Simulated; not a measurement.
# Bands of Zn₂In₂S₅ along high-symmetry lines

A slab with the composition Zn₂In₂S₅, 12.6 Å thick; a = 3.850 Å in the plane. The plot shows bands computed with r²SCAN and spin–orbit coupling (a plane-wave cutoff of 500 eV and 12 × 12 × 1 k-points). Zero is the Fermi level.

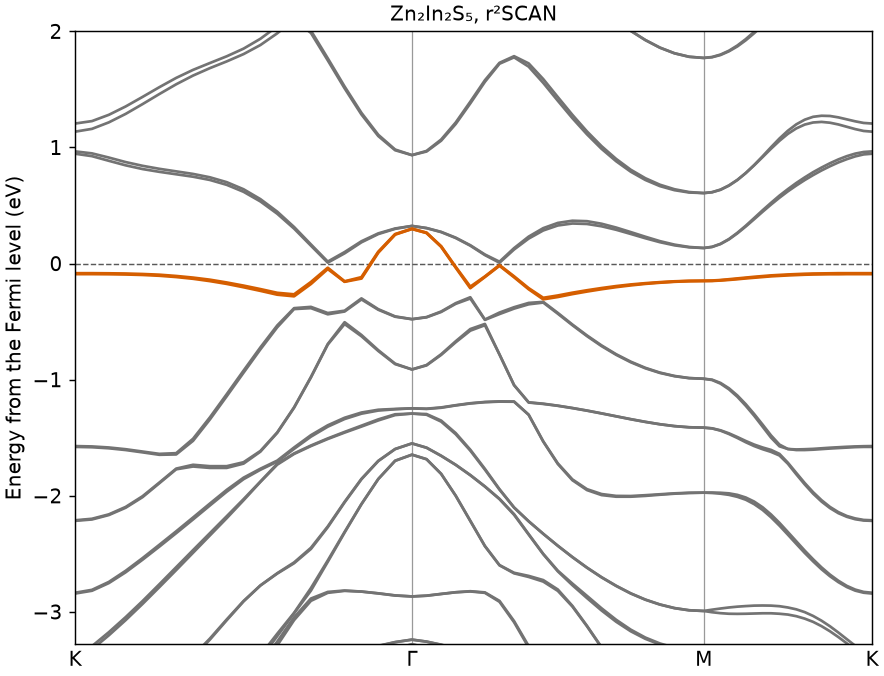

Two bands cross the Fermi level on these lines, so there is no gap. The lowest of them runs from −0.31 eV between Γ and M (about 45 % of the way from Γ) to 0.30 eV at Γ. Another, higher up, runs from −0.30 eV between Γ and M (about 45 % of the way from Γ) to 0.30 eV at Γ.

Cost of the run (SCF and bands, r2SCAN, spin-orbit, Zn2In2S5, 9 atoms, k-mesh 12×12×1, cutoff 500 eV): 10 min of wall time on 4 threads of Arm Neoverse V2, shared host.
